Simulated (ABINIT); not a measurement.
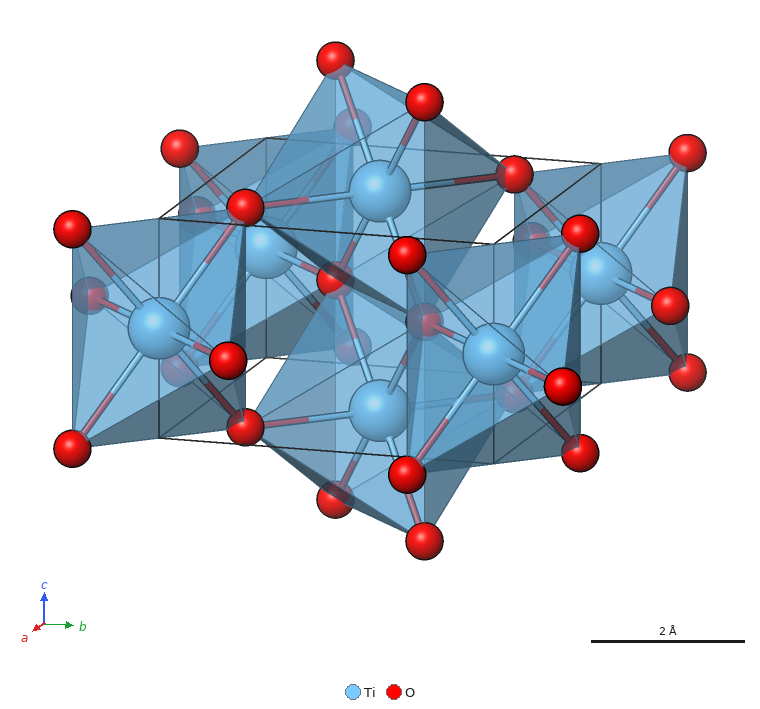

**Figure 1.** The structure (polyhedral view of the cell of the calculation, seen slightly off an axis; polyhedra are completed across the faces of the cell). An atom can appear more than once, as a periodic image.

## Optical-spectrum calculation, with input and output: TiO2 (part 1 of 2)

The run: optical-spectrum calculation of TiO2 (P4₂/mnm, 6 atoms in the cell). Method and program: Kohn-Sham DFT of a periodic cell, PBE, PseudoDojo NC SR PBE v0.4.1 standard, no spin polarisation (ABINIT 10.8.3).

The structure derives from a Materials Project entry.

The program's output
```
.Version 10.8.3 of ABINIT
 DATASET    1 : space group P4_2/m n m (#136); Bravais tP (primitive tetrag.)
================================================================================
 Values of the parameters that define the memory need for DATASET  1.
     intxc =       0    ionmov =       0      iscf =       7    lmnmax =       6
     lnmax =       6     mgfft =      48  mpssoang =       3    mqgrid =    3001
     natom =       6  nloc_mem =       1    nspden =       1   nspinor =       1
    nsppol =       1      nsym =      16    n1xccc =    2501    ntypat =       2
    occopt =       1   xclevel =       2
       mpw =        4198          nfft =       69120          nkpt =          50
================================================================================
================================================================================

 DATASET    2 : space group P4_2/m n m (#136); Bravais tP (primitive tetrag.)
================================================================================
 Values of the parameters that define the memory need for DATASET  2.
     intxc =       0    ionmov =       0      iscf =      -2    lmnmax =       6
     lnmax =       6     mgfft =      48  mpssoang =       3    mqgrid =    3001
     natom =       6  nloc_mem =       1    nspden =       1   nspinor =       1
    nsppol =       1      nsym =      16    n1xccc =    2501    ntypat =       2
    occopt =       1   xclevel =       2
       mpw =        4198          nfft =       69120          nkpt =          50
================================================================================
================================================================================

 DATASET    3 : space group P4_2/m n m (#136); Bravais tP (primitive tetrag.)
================================================================================
 Values of the parameters that define the memory need for DATASET  3.
     intxc =       0    ionmov =       0      iscf =       7    lmnmax =       6
     lnmax =       6     mgfft =      48  mpssoang =       3    mqgrid =    3001
     natom =       6  nloc_mem =       1    nspden =       1   nspinor =       1
    nsppol =       1      nsym =      16    n1xccc =    2501    ntypat =       2
    occopt =       1   xclevel =       2
       mpw =        4198          nfft =       69120          nkpt =          50
================================================================================
================================================================================

--------------------------------------------------------------------------------
------------- Echo of variables that govern the present computation ------------
--------------------------------------------------------------------------------
 -outvars: echo values of preprocessed input variables --------
            acell      8.6924327659E+00  8.6924327659E+00  5.5921031765E+00 Bohr
              amu      4.78800000E+01  1.59994000E+01
           diemac      6.00000000E+00
             ecut      3.50000000E+01 Hartree
           getden1          0
           getden2          1
           getden3          0
           getwfk1          0
           getwfk2          0
           getwfk3          2
             iscf1          7
             iscf2         -2
             iscf3          7
              ixc          11
           jdtset        1    2    3
         kptrlatt        8    0    0      0    8    0      0    0   10
          kptrlen      5.59210318E+01
            natom           6
            nband1         24
            nband2         36
            nband3         32
           nbdbuf1          0
           nbdbuf2          4
           nbdbuf3          0
           ndtset           3
            ngfft          48      48      30
             nkpt          50
            nstep1         80
            nstep2        120
            nstep3         80
             nsym          16
           ntypat           2
        optdriver1          0
        optdriver2          0
        optdriver3          8
           prtden1          1
           prtden2          0
           prtden3          1
        prtebands           0
           prteig           0
           prtevk1          0
           prtevk2          0
           prtevk3          1
            prtwf1          0
            prtwf2          1
            prtwf3          1
           shiftk      5.00000000E-01  5.00000000E-01  5.00000000E-01
          spgroup         136
           tolvrs1     1.00000000E-12
           tolvrs2     0.00000000E+00
           tolvrs3     0.00000000E+00
           tolwfr1     0.00000000E+00
           tolwfr2     1.00000000E-12
           tolwfr3     0.00000000E+00
            typat      1  1  2  2  2  2
         wfk_task1          0
         wfk_task2          0
         wfk_task3          7
           xangst      0.0000000000E+00  0.0000000000E+00  1.4796067800E+00
                       2.2999186620E+00  2.2999186620E+00  0.0000000000E+00
                       1.3998285662E+00  1.3998285662E+00  1.4796067800E+00
                       9.0009009576E-01  3.6997472281E+00  0.0000000000E+00
                       3.6997472281E+00  9.0009009576E-01  0.0000000000E+00
                       3.2000087577E+00  3.2000087577E+00  1.4796067800E+00
            xcart      0.0000000000E+00  0.0000000000E+00  2.7960515882E+00
                       4.3462163829E+00  4.3462163829E+00  0.0000000000E+00
                       2.6452926133E+00  2.6452926133E+00  2.7960515882E+00
                       1.7009237696E+00  6.9915089963E+00  0.0000000000E+00
                       6.9915089963E+00  1.7009237696E+00  0.0000000000E+00
                       6.0471401526E+00  6.0471401526E+00  2.7960515882E+00
             xred      0.0000000000E+00  0.0000000000E+00  5.0000000000E-01
                       5.0000000000E-01  5.0000000000E-01  0.0000000000E+00
                       3.0432132000E-01  3.0432132000E-01  5.0000000000E-01
                       1.9567868000E-01  8.0432132000E-01  0.0000000000E+00
                       8.0432132000E-01  1.9567868000E-01  0.0000000000E+00
                       6.9567868000E-01  6.9567868000E-01  5.0000000000E-01
            znucl       22.00000    8.00000

================================================================================

 chkinp: Checking input parameters for consistency, jdtset=   1.

 chkinp: Checking input parameters for consistency, jdtset=   2.

 chkinp: Checking input parameters for consistency, jdtset=   3.

================================================================================
== DATASET  1 ==================================================================

--- !DatasetInfo
iteration_state: {dtset: 1, }
dimensions: {natom: 6, nkpt: 50, mband: 24, nsppol: 1, nspinor: 1, nspden: 1, mpw: 4198, }
cutoff_energies: {ecut:  35.0, pawecutdg:  -1.0, }
electrons: {nelect:   4.80000000E+01, charge:   0.00000000E+00, occopt:   1.00000000E+00, tsmear:   1.00000000E-02, }
meta: {optdriver: 0, ionmov: 0, optcell: 0, iscf: 7, paral_kgb: 0, }
...

 Exchange-correlation functional for the present dataset will be:
  GGA: Perdew-Burke-Ernzerhof functional - ixc=11
  J.P.Perdew, K.Burke, M.Ernzerhof, PRL 77, 3865 (1996)

 Real(R)+Recip(G) space primitive vectors, cartesian coordinates (Bohr,Bohr^-1):
 R(1)=  8.6924328  0.0000000  0.0000000  G(1)=  0.1150426  0.0000000  0.0000000
 R(2)=  0.0000000  8.6924328  0.0000000  G(2)=  0.0000000  0.1150426  0.0000000
 R(3)=  0.0000000  0.0000000  5.5921032  G(3)=  0.0000000  0.0000000  0.1788236
 Unit cell volume ucvol=  4.2253030E+02 bohr^3
 Angles (23,13,12)=  9.00000000E+01  9.00000000E+01  9.00000000E+01 degrees

 getcut: wavevector=  0.0000  0.0000  0.0000  ngfft=  48  48  30
         ecut(hartree)=     35.000   => boxcut(ratio)=   2.01441

--- Pseudopotential description ------------------------------------------------
- pspini: atom type   1  psp file is ./Ti.upf
  22.00000  12.00000  171031                  znucl, zion, pspdat
12 -101130 2 -1 1586                          pspcod,pspxc,lmax,lloc,mmax
     nproj     2     2     2

- pspini: atom type   2  psp file is ./O.upf
   8.00000   6.00000  171031                  znucl, zion, pspdat
12 -101130 2 -1 936                           pspcod,pspxc,lmax,lloc,mmax
     nproj     2     2     1

   2.59894620E+03                                ecore*ucvol(ha*bohr**3)
--------------------------------------------------------------------------------

================================================================================

--- !BeginCycle
iteration_state: {dtset: 1, }
solver: {iscf: 7, nstep: 80, nline: 4, wfoptalg: 0, }
tolerances: {tolvrs: 1.00E-12, }
...

     iter   Etot(hartree)      deltaE(h)  residm     vres2
 ETOT  1  -184.33163274419    -1.843E+02 2.729E-01 1.530E+03
 ETOT  2  -177.06048618640     7.271E+00 4.221E-02 1.908E+04
 ETOT  3  -185.05659506269    -7.996E+00 9.673E-02 2.926E+02
 ETOT  4  -185.10076903625    -4.417E-02 5.366E-02 3.094E+02
 ETOT  5  -185.16776957318    -6.700E-02 1.979E-03 1.213E+02
 ETOT  6  -185.20505479787    -3.729E-02 9.117E-04 7.356E+00
 ETOT  7  -185.20784581509    -2.791E-03 9.261E-05 1.643E-01
 ETOT  8  -185.20803192194    -1.861E-04 6.223E-05 3.668E-03
 ETOT  9  -185.20804258120    -1.066E-05 7.715E-06 1.100E-02
 ETOT 10  -185.20804805187    -5.471E-06 5.130E-06 1.568E-03
 ETOT 11  -185.20804907432    -1.022E-06 8.673E-07 5.105E-05
 ETOT 12  -185.20804922869    -1.544E-07 4.322E-07 1.904E-05
 ETOT 13  -185.20804927730    -4.860E-08 1.043E-07 1.730E-05
 ETOT 14  -185.20804929574    -1.844E-08 3.731E-08 2.317E-06
 ETOT 15  -185.20804930035    -4.608E-09 1.309E-08 6.647E-07
 ETOT 16  -185.20804930197    -1.628E-09 3.225E-09 3.375E-08
 ETOT 17  -185.20804930240    -4.244E-10 1.726E-09 2.111E-09
 ETOT 18  -185.20804930254    -1.382E-10 3.988E-10 1.147E-09
 ETOT 19  -185.20804930257    -3.502E-11 2.350E-10 1.532E-09
 ETOT 20  -185.20804930259    -1.441E-11 5.445E-11 1.868E-10
 ETOT 21  -185.20804930260    -1.123E-11 3.286E-11 5.176E-11
 ETOT 22  -185.20804930260    -2.387E-12 7.628E-12 2.403E-12
 ETOT 23  -185.20804930259     8.839E-12 4.692E-12 8.484E-12
 ETOT 24  -185.20804930260    -9.067E-12 1.090E-12 2.633E-12
 ETOT 25  -185.20804930260     4.206E-12 6.805E-13 2.227E-12
 ETOT 26  -185.20804930259     3.979E-12 1.578E-13 9.835E-14

 At SCF step   26       vres2   =  9.83E-14 < tolvrs=  1.00E-12 =>converged.

 Cartesian components of stress tensor (hartree/bohr^3)
  sigma(1 1)= -5.93965542E-05  sigma(3 2)=  0.00000000E+00
  sigma(2 2)= -5.93965542E-05  sigma(3 1)=  0.00000000E+00
  sigma(3 3)= -3.22954170E-05  sigma(2 1)=  0.00000000E+00

--- !ResultsGS
iteration_state: {dtset: 1, }
comment   : Summary of ground state results
lattice_vectors:
- [  8.6924328,   0.0000000,   0.0000000, ]
- [  0.0000000,   8.6924328,   0.0000000, ]
- [  0.0000000,   0.0000000,   5.5921032, ]
lattice_lengths: [   8.69243,    8.69243,    5.59210, ]
lattice_angles: [ 90.000,  90.000,  90.000, ] # degrees, (23, 13, 12)
lattice_volume:   4.2253030E+02
convergence: {deltae:  3.979E-12, res2:  9.835E-14, residm:  1.578E-13, diffor: null, }
etotal    :  -1.85208049E+02
entropy   :   0.00000000E+00
fermie    :   2.05272175E-01
cartesian_stress_tensor: # hartree/bohr^3
- [ -5.93965542E-05,   0.00000000E+00,   0.00000000E+00, ]
- [  0.00000000E+00,  -5.93965542E-05,   0.00000000E+00, ]
- [  0.00000000E+00,   0.00000000E+00,  -3.22954170E-05, ]
pressure_GPa:   1.4817E+00
xred      :
- [  0.0000E+00,   0.0000E+00,   5.0000E-01, Ti]
- [  5.0000E-01,   5.0000E-01,   0.0000E+00, Ti]
- [  3.0432E-01,   3.0432E-01,   5.0000E-01,  O]
- [  1.9568E-01,   8.0432E-01,   0.0000E+00,  O]
- [  8.0432E-01,   1.9568E-01,   0.0000E+00,  O]
- [  6.9568E-01,   6.9568E-01,   5.0000E-01,  O]
cartesian_forces: # hartree/bohr
- [ -0.00000000E+00,  -0.00000000E+00,  -0.00000000E+00, ]
- [ -0.00000000E+00,  -0.00000000E+00,  -0.00000000E+00, ]
- [  2.81068451E-04,   2.81068451E-04,  -0.00000000E+00, ]
- [ -2.81068451E-04,   2.81068451E-04,  -0.00000000E+00, ]
- [  2.81068451E-04,  -2.81068451E-04,  -0.00000000E+00, ]
- [ -2.81068451E-04,  -2.81068451E-04,  -0.00000000E+00, ]
force_length_stats: {min:   0.00000000E+00, max:   3.97490816E-04, mean:   2.64993877E-04, }
...

 Integrated electronic density in atomic spheres:
 ------------------------------------------------
 Atom  Sphere_radius  Integrated_density
    1        2.00000          9.39628590
    2        2.00000          9.39628590
    3        2.00000          6.28901969
    4        2.00000          6.28901969
    5        2.00000          6.28901969
    6        2.00000          6.28901969
================================================================================

 ----iterations are completed or convergence reached----
```
